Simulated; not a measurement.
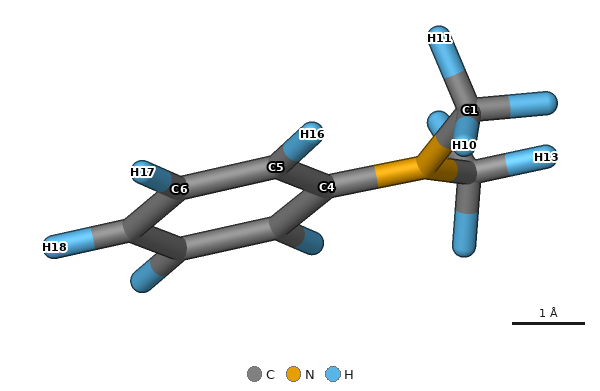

Figure 1. The starting structure (stick view, seen at an oblique angle; atoms are numbered from 1 in the order of the input). Bond lengths as drawn: C–C 1.38 to 1.40 Å, C–H 1.08 to 1.10 Å and C–N 1.38 to 1.44 Å.

Molecular dynamics of C$_{8}$H$_{11}$N (part 1 of 3)

System: C$_{8}$H$_{11}$N, SMILES CN(C)c1ccccc1.
Method: RKS BLYP/def2-SVP.

The geometry comes from this level: PBE0-D4/def2-TZVP. Figures and captions count atoms from 1; the log counts them from 0 in places.

### Input
```yaml
crystal:
  periodic: [false, false, false]
  atoms:
    - {symbol: C, position_ang: [0.922978, -0.071320, -2.180374]}
    - {symbol: N, position_ang: [1.063074, -0.209804, -0.755813]}
    - {symbol: C, position_ang: [2.090383, -1.084367, -0.257862]}
    - {symbol: C, position_ang: [-0.005331, 0.100603, 0.056512]}
    - {symbol: C, position_ang: [-1.137216, 0.760557, -0.448700]}
    - {symbol: C, position_ang: [-2.191775, 1.096871, 0.381368]}
    - {symbol: C, position_ang: [-2.170381, 0.785355, 1.732051]}
    - {symbol: C, position_ang: [-1.064752, 0.118928, 2.237313]}
    - {symbol: C, position_ang: [-0.000973, -0.225332, 1.422403]}
    - {symbol: H, position_ang: [0.700520, 0.963478, -2.456117]}
    - {symbol: H, position_ang: [0.130086, -0.709821, -2.597101]}
    - {symbol: H, position_ang: [1.863687, -0.340672, -2.658607]}
    - {symbol: H, position_ang: [2.857705, -1.203478, -1.021551]}
    - {symbol: H, position_ang: [1.711792, -2.082379, 0.007951]}
    - {symbol: H, position_ang: [2.573334, -0.661540, 0.627751]}
    - {symbol: H, position_ang: [-1.198150, 1.014251, -1.498031]}
    - {symbol: H, position_ang: [-3.048636, 1.608429, -0.043513]}
    - {symbol: H, position_ang: [-3.000733, 1.049140, 2.375280]}
    - {symbol: H, position_ang: [-1.025412, -0.146917, 3.288123]}
    - {symbol: H, position_ang: [0.838099, -0.752482, 1.855117]}
basis:
  gaussian: {orbitals: def2-SVP}
hamiltonian: {xc: {name: BLYP}}
md: {timestep: 1 fs, n_steps: 50, ensemble: nvt_langevin, temperature: 1500, initial_velocities: maxwell_boltzmann, friction: 0.01, seed: 528}
```

Machine: 2 CPU threads, shared host.

Command:
```bash
dft run in.yaml --threads 2 --pin off --events-out ev --progress --plain --max-ram 22528MiB --backend cuda --devices 0, --max-vram 18GiB
```

### What the program printed
```
Functional definition: BLYP
  name "BLYP"
  cite "Becke, Phys. Rev. A 38, 3098 (1988) doi:10.1103/PhysRevA.38.3098"
  cite "Lee, Yang & Parr, Phys. Rev. B 37, 785 (1988) doi:10.1103/PhysRevB.37.785"
  parameter beta = 0.0042
  parameter a = 0.04918
  parameter b = 0.132
  parameter c = 0.2533
  parameter d = 0.349
  exchange = b88_x(beta = beta)
  correlation = lyp_c(a = a, b = b, c = c, d = d)
2074 factors; their error is unknown
mean field evaluation 1: about -9934.5133 eV, gradient 8.1e1 eV
mean field evaluation 2: about -9915.8372 eV, gradient 1.2e2 eV
mean field evaluation 4: about -9952.8367 eV, gradient 8.0e0 eV
mean field evaluation 8: about -9952.9718 eV, gradient 2.3e-1 eV
mean field evaluation 16: about -9952.8512 eV, gradient 1.4e-3 eV
mean field -9952.85115148 eV, -365.7605335320 hartree, gradient 2.2e-5 eV, S^2 0.000000; 0 other end points of the search recorded, 0 dependent functions left out
the calculation of the forces begins
reference -9952.85152199 eV, -365.7605471479 hartree; 33, 33 occupied and 148, 148 virtual orbitals, 2074 factors
md step     0: t =     0.00 fs  T =  1425.0 K  F+E_penalty+E_count = -9952.85115148 eV  E_kin = 3.683910 eV  (34 SCF iters)
these checks for a lower state are left out or cut short: starts, cluster_reference, orbital_swaps, neighbouring_geometries, increment
2074 factors; their error is unknown
mean field -9952.34560933 eV, -365.7419552008 hartree, gradient 1.1e-5 eV, S^2 0.000000; 0 other end points of the search recorded, 0 dependent functions left out
the calculation of the forces begins
reference -9952.34597871 eV, -365.7419687751 hartree; 33, 33 occupied and 148, 148 virtual orbitals, 2074 factors
md step     1: t =     1.00 fs  T =  1232.2 K  F+E_penalty+E_count = -9952.34560933 eV  E_kin = 3.185387 eV  (33 SCF iters)
[... from here on the SCF iterations and repeated set-up lines of each step are left out, up to the last step ...]
md step     2: t =     2.00 fs  T =   948.4 K  F+E_penalty+E_count = -9951.59227720 eV  E_kin = 2.451676 eV  (33 SCF iters)
md step     3: t =     3.00 fs  T =   896.2 K  F+E_penalty+E_count = -9951.39818857 eV  E_kin = 2.316769 eV  (34 SCF iters)
md step     4: t =     4.00 fs  T =   861.0 K  F+E_penalty+E_count = -9951.34073839 eV  E_kin = 2.225870 eV  (33 SCF iters)
md step     5: t =     5.00 fs  T =   743.5 K  F+E_penalty+E_count = -9950.95820222 eV  E_kin = 1.922014 eV  (33 SCF iters)
md step     6: t =     6.00 fs  T =   537.3 K  F+E_penalty+E_count = -9950.48382427 eV  E_kin = 1.388919 eV  (33 SCF iters)
md step     7: t =     7.00 fs  T =   504.9 K  F+E_penalty+E_count = -9950.26877928 eV  E_kin = 1.305216 eV  (33 SCF iters)
md step     8: t =     8.00 fs  T =   589.0 K  F+E_penalty+E_count = -9950.39944819 eV  E_kin = 1.522759 eV  (34 SCF iters)
md step     9: t =     9.00 fs  T =   740.1 K  F+E_penalty+E_count = -9950.78394001 eV  E_kin = 1.913316 eV  (33 SCF iters)
md step    10: t =    10.00 fs  T =  1005.4 K  F+E_penalty+E_count = -9951.27195104 eV  E_kin = 2.599233 eV  (33 SCF iters)
md step    11: t =    11.00 fs  T =  1098.0 K  F+E_penalty+E_count = -9951.58742276 eV  E_kin = 2.838671 eV  (33 SCF iters)
md step    12: t =    12.00 fs  T =   999.0 K  F+E_penalty+E_count = -9951.60479163 eV  E_kin = 2.582734 eV  (34 SCF iters)
md step    13: t =    13.00 fs  T =   975.4 K  F+E_penalty+E_count = -9951.39377254 eV  E_kin = 2.521507 eV  (34 SCF iters)
md step    14: t =    14.00 fs  T =   857.9 K  F+E_penalty+E_count = -9951.11603046 eV  E_kin = 2.217960 eV  (34 SCF iters)
md step    15: t =    15.00 fs  T =   861.1 K  F+E_penalty+E_count = -9951.00096834 eV  E_kin = 2.226161 eV  (35 SCF iters)
md step    16: t =    16.00 fs  T =   731.9 K  F+E_penalty+E_count = -9950.86241029 eV  E_kin = 1.892218 eV  (34 SCF iters)
md step    17: t =    17.00 fs  T =   691.4 K  F+E_penalty+E_count = -9950.61486455 eV  E_kin = 1.787393 eV  (34 SCF iters)
md step    18: t =    18.00 fs  T =   634.9 K  F+E_penalty+E_count = -9950.46152721 eV  E_kin = 1.641420 eV  (34 SCF iters)
md step    19: t =    19.00 fs  T =   676.3 K  F+E_penalty+E_count = -9950.54215868 eV  E_kin = 1.748304 eV  (34 SCF iters)
md step    20: t =    20.00 fs  T =   771.0 K  F+E_penalty+E_count = -9950.75204390 eV  E_kin = 1.993109 eV  (57 SCF iters)
md step    21: t =    21.00 fs  T =   821.9 K  F+E_penalty+E_count = -9950.86972032 eV  E_kin = 2.124779 eV  (32 SCF iters)
md step    22: t =    22.00 fs  T =   825.0 K  F+E_penalty+E_count = -9950.85287385 eV  E_kin = 2.132772 eV  (33 SCF iters)
md step    23: t =    23.00 fs  T =   877.4 K  F+E_penalty+E_count = -9950.79993241 eV  E_kin = 2.268308 eV  (33 SCF iters)
md step    24: t =    24.00 fs  T =   874.8 K  F+E_penalty+E_count = -9950.68628825 eV  E_kin = 2.261533 eV  (33 SCF iters)
md step    25: t =    25.00 fs  T =   852.8 K  F+E_penalty+E_count = -9950.57949070 eV  E_kin = 2.204569 eV  (34 SCF iters)
md step    26: t =    26.00 fs  T =   816.9 K  F+E_penalty+E_count = -9950.54032815 eV  E_kin = 2.111747 eV  (34 SCF iters)
md step    27: t =    27.00 fs  T =   769.0 K  F+E_penalty+E_count = -9950.51205742 eV  E_kin = 1.987962 eV  (33 SCF iters)
md step    28: t =    28.00 fs  T =   796.2 K  F+E_penalty+E_count = -9950.54604001 eV  E_kin = 2.058281 eV  (33 SCF iters)
md step    29: t =    29.00 fs  T =   760.3 K  F+E_penalty+E_count = -9950.66919208 eV  E_kin = 1.965497 eV  (35 SCF iters)
md step    30: t =    30.00 fs  T =   816.7 K  F+E_penalty+E_count = -9950.89139884 eV  E_kin = 2.111384 eV  (33 SCF iters)
md step    31: t =    31.00 fs  T =   861.2 K  F+E_penalty+E_count = -9951.12306773 eV  E_kin = 2.226352 eV  (34 SCF iters)
md step    32: t =    32.00 fs  T =   934.4 K  F+E_penalty+E_count = -9951.30687665 eV  E_kin = 2.415568 eV  (33 SCF iters)
md step    33: t =    33.00 fs  T =   936.4 K  F+E_penalty+E_count = -9951.33512450 eV  E_kin = 2.420890 eV  (33 SCF iters)
md step    34: t =    34.00 fs  T =   925.8 K  F+E_penalty+E_count = -9951.14896312 eV  E_kin = 2.393266 eV  (32 SCF iters)
md step    35: t =    35.00 fs  T =   870.0 K  F+E_penalty+E_count = -9950.94434968 eV  E_kin = 2.249157 eV  (33 SCF iters)
md step    36: t =    36.00 fs  T =   906.2 K  F+E_penalty+E_count = -9950.90362208 eV  E_kin = 2.342653 eV  (33 SCF iters)
md step    37: t =    37.00 fs  T =   897.1 K  F+E_penalty+E_count = -9950.96085279 eV  E_kin = 2.319212 eV  (33 SCF iters)
md step    38: t =    38.00 fs  T =   865.1 K  F+E_penalty+E_count = -9950.97596593 eV  E_kin = 2.236422 eV  (33 SCF iters)
md step    39: t =    39.00 fs  T =   880.5 K  F+E_penalty+E_count = -9950.92225097 eV  E_kin = 2.276190 eV  (34 SCF iters)
md step    40: t =    40.00 fs  T =   920.5 K  F+E_penalty+E_count = -9950.86412013 eV  E_kin = 2.379775 eV  (33 SCF iters)
md step    41: t =    41.00 fs  T =   920.3 K  F+E_penalty+E_count = -9950.89413761 eV  E_kin = 2.379039 eV  (33 SCF iters)
md step    42: t =    42.00 fs  T =  1024.7 K  F+E_penalty+E_count = -9951.03634545 eV  E_kin = 2.649169 eV  (34 SCF iters)
md step    43: t =    43.00 fs  T =  1091.2 K  F+E_penalty+E_count = -9951.15007478 eV  E_kin = 2.820873 eV  (34 SCF iters)
md step    44: t =    44.00 fs  T =  1053.5 K  F+E_penalty+E_count = -9951.05931191 eV  E_kin = 2.723457 eV  (34 SCF iters)
md step    45: t =    45.00 fs  T =   995.6 K  F+E_penalty+E_count = -9950.78259808 eV  E_kin = 2.573793 eV  (33 SCF iters)
md step    46: t =    46.00 fs  T =   881.1 K  F+E_penalty+E_count = -9950.51433807 eV  E_kin = 2.277917 eV  (34 SCF iters)
md step    47: t =    47.00 fs  T =   884.3 K  F+E_penalty+E_count = -9950.42499820 eV  E_kin = 2.286034 eV  (34 SCF iters)
md step    48: t =    48.00 fs  T =   865.4 K  F+E_penalty+E_count = -9950.40984948 eV  E_kin = 2.237327 eV  (33 SCF iters)
md step    49: t =    49.00 fs  T =   826.1 K  F+E_penalty+E_count = -9950.34750273 eV  E_kin = 2.135727 eV  (33 SCF iters)
these checks for a lower state are left out or cut short: starts, cluster_reference, orbital_swaps, neighbouring_geometries, increment
2074 factors; their error is unknown
mean field -9950.27777475 eV, -365.6659636814 hartree, gradient 1.7e-5 eV, S^2 0.000000; 0 other end points of the search recorded, 0 dependent functions left out
the calculation of the forces begins
reference -9950.27816449 eV, -365.6659780041 hartree; 33, 33 occupied and 148, 148 virtual orbitals, 2074 factors
2074 factors; their error is unknown
mean field evaluation 416: about -9950.4046 eV, gradient 4.2e-1 eV
mean field -9950.27777475 eV, -365.6659636814 hartree, gradient 1.8e-5 eV, S^2 0.000000; 1 other end points of the search recorded, 0 dependent functions left out
the calculation of the forces begins
reference -9950.27816449 eV, -365.6659780041 hartree; 33, 33 occupied and 148, 148 virtual orbitals, 2074 factors
md step    50: t =    50.00 fs  T =   805.6 K  F+E_penalty+E_count = -9950.27777475 eV  E_kin = 2.082589 eV  (57 SCF iters)
```

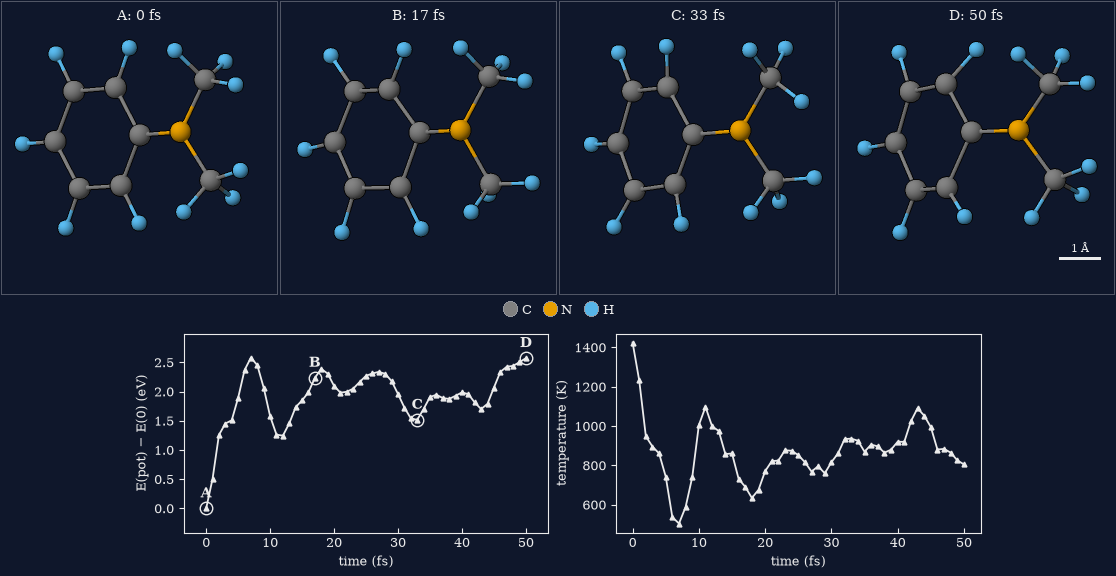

Figure 2. Frames of the molecular dynamics (ball-and-stick, seen at a tilt) above the curves, on which the letters mark them. The trajectory kept here has 51 frames over 50 fs. The temperature starts at 1425 K, ranges from 505 to 1425 K and averages 891 K over the second half. The potential energy ends 2.573 eV above its first value. After an unweighted best fit of the last frame on the first, the root-mean-square displacement is 0.34 Å, and H20 has moved furthest (0.74 Å).

```
Total energy: -9950.27816449 eV, -365.6659780041 hartree
Atom 0 at     1.167337    -0.434476    -2.133328 Å, force    -3.182664     2.607983    -1.811294 eV/Å
Atom 1 at     0.987702    -0.395204    -0.696756 Å, force     2.438484    -2.675411     1.078577 eV/Å
Atom 2 at     1.787791    -1.528560    -0.114774 Å, force     0.233945    -1.784004    -0.307719 eV/Å
Atom 3 at     0.029195     0.245583     0.074439 Å, force    -1.877616     0.985975     1.530592 eV/Å
Atom 4 at    -1.102160     0.956739    -0.484417 Å, force    -0.262429    -2.380348     0.685228 eV/Å
Atom 5 at    -2.317978     1.137252     0.378844 Å, force    -1.159609     0.059551    -2.094725 eV/Å
Atom 6 at    -2.377382     0.777798     1.732074 Å, force     1.549837     0.156279     0.490534 eV/Å
Atom 7 at    -1.083419     0.270846     2.289199 Å, force    -2.478807     0.923610     2.949455 eV/Å
Atom 8 at     0.068164     0.111341     1.609058 Å, force     1.794838    -0.433272    -4.844421 eV/Å
Atom 9 at     0.987537     0.621009    -2.467049 Å, force     1.090239     0.092016    -0.238968 eV/Å
Atom 10 at     0.254462    -0.775579    -2.666033 Å, force    -0.519172    -0.946631     0.160794 eV/Å
Atom 11 at     1.951490    -0.946287    -2.744431 Å, force     0.463299     0.320598     1.393460 eV/Å
Atom 12 at     2.529409    -1.819956    -0.969978 Å, force    -0.537961     0.527670     1.824086 eV/Å
Atom 13 at     1.261959    -2.605816     0.110849 Å, force     0.213471     2.207295    -0.470465 eV/Å
Atom 14 at     2.264530    -1.266077     0.872328 Å, force     0.166361    -0.131976    -0.857634 eV/Å
Atom 15 at    -1.116591     0.690489    -1.585744 Å, force    -0.864034     1.205711     0.670808 eV/Å
Atom 16 at    -3.372015     1.429066    -0.136078 Å, force     2.398175    -0.271050     0.846892 eV/Å
Atom 17 at    -3.289705     1.013232     2.415732 Å, force     1.447404    -0.629933    -1.120395 eV/Å
Atom 18 at    -1.056605     0.099557     3.427726 Å, force    -0.055836     0.165758    -1.264626 eV/Å
Atom 19 at     1.109147    -0.206967     1.828259 Å, force    -0.857926     0.000180     1.379819 eV/Å
Dipole moment:     0.353744    -0.348198    -0.255776 e Å
```

### Trajectory as extended XYZ (Å, eV, eV/Å), 24 of the 51 frames kept, from step=0 to step=50
```
20
Properties=species:S:1:pos:R:3:forces:R:3 step=0 time_fs=0.0 energy=-9952.85115 temperature=1425.0
C     0.9230   -0.0713   -2.1804    0.0796   0.0372  -0.0985
N     1.0631   -0.2098   -0.7558    0.2384  -0.0002  -0.1451
C     2.0904   -1.0844   -0.2579    0.1310  -0.0075  -0.0138
C    -0.0053    0.1006    0.0565    0.1682   0.0466  -0.0778
C    -1.1372    0.7606   -0.4487   -0.1162   0.1301  -0.4466
C    -2.1918    1.0969    0.3814   -0.3938   0.2442  -0.1970
C    -2.1704    0.7854    1.7321   -0.3878   0.1289   0.3033
C    -1.0648    0.1189    2.2373    0.0235  -0.1166   0.4893
C    -0.0010   -0.2253    1.4224    0.3157  -0.2449   0.2653
H     0.7005    0.9635   -2.4561   -0.1277   0.4974  -0.2148
H     0.1301   -0.7098   -2.5971   -0.4012  -0.2907  -0.2740
H     1.8637   -0.3407   -2.6586    0.4558  -0.1235  -0.3054
H     2.8577   -1.2035   -1.0216    0.4288  -0.1002  -0.3497
H     1.7118   -2.0824    0.0080   -0.1323  -0.5240   0.1688
H     2.5733   -0.6615    0.6278    0.2812   0.1426   0.4587
H    -1.1982    1.0143   -1.4980   -0.0589   0.1449  -0.4953
H    -3.0486    1.6084   -0.0435   -0.4614   0.2760  -0.2230
H    -3.0007    1.0491    2.3753   -0.4489   0.1431   0.3480
H    -1.0254   -0.1469    3.2881    0.0168  -0.1394   0.5649
H     0.8381   -0.7525    1.8551    0.3891  -0.2439   0.2426
20
Properties=species:S:1:pos:R:3:forces:R:3 step=2 time_fs=2.0 energy=-9951.59228 temperature=948.4
C     0.9168   -0.0830   -2.2085    2.0715   4.5410   2.5134
N     1.0764   -0.1939   -0.7450    0.2166  -0.7220  -1.3389
C     2.0661   -1.0842   -0.2333    2.4767   0.4714  -0.8729
C     0.0240    0.0654    0.0560   -2.1356   2.0360  -0.4684
C    -1.1311    0.7861   -0.4408    0.6602  -0.8481   0.1091
C    -2.1955    1.0716    0.3759    3.4211  -1.8510   2.6987
C    -2.1824    0.7814    1.7363   -0.1277  -0.0018  -0.3333
C    -1.0556    0.1432    2.2185   -1.1533   0.2291   0.2796
C    -0.0054   -0.2130    1.4250    0.4898  -0.3325  -0.4232
H     0.6683    1.0122   -2.4908    0.4933  -1.1693   0.2364
H     0.2089   -0.6421   -2.6284   -3.9143  -2.9882  -1.6592
H     1.8249   -0.3799   -2.6595    1.6821  -0.1596  -0.7843
H     2.7587   -1.2933   -1.1296    0.0156   0.4157   1.4724
H     1.7672   -2.0647    0.0694   -1.1594  -1.4962   0.3025
H     2.5427   -0.6932    0.7267    0.2182   0.0616  -1.0896
H    -1.3643    1.1075   -1.4433    0.8044  -0.1302  -0.9970
H    -2.9278    1.5329   -0.0753   -4.7843   2.7749  -2.3302
H    -3.0261    0.9801    2.3678   -0.7285   0.2693   0.5816
H    -1.0545   -0.1754    3.2258    0.1675  -0.3585   1.6856
H     0.7580   -0.7573    1.9147    1.2860  -0.7416   0.4179
```

Cost: the run behind this (20 atoms in its input) needed 59 s of wall time on one NVIDIA H100 GPU, with 2 threads of AMD EPYC 7R13. The machine and GPU were shared with other jobs. The program was a development build.
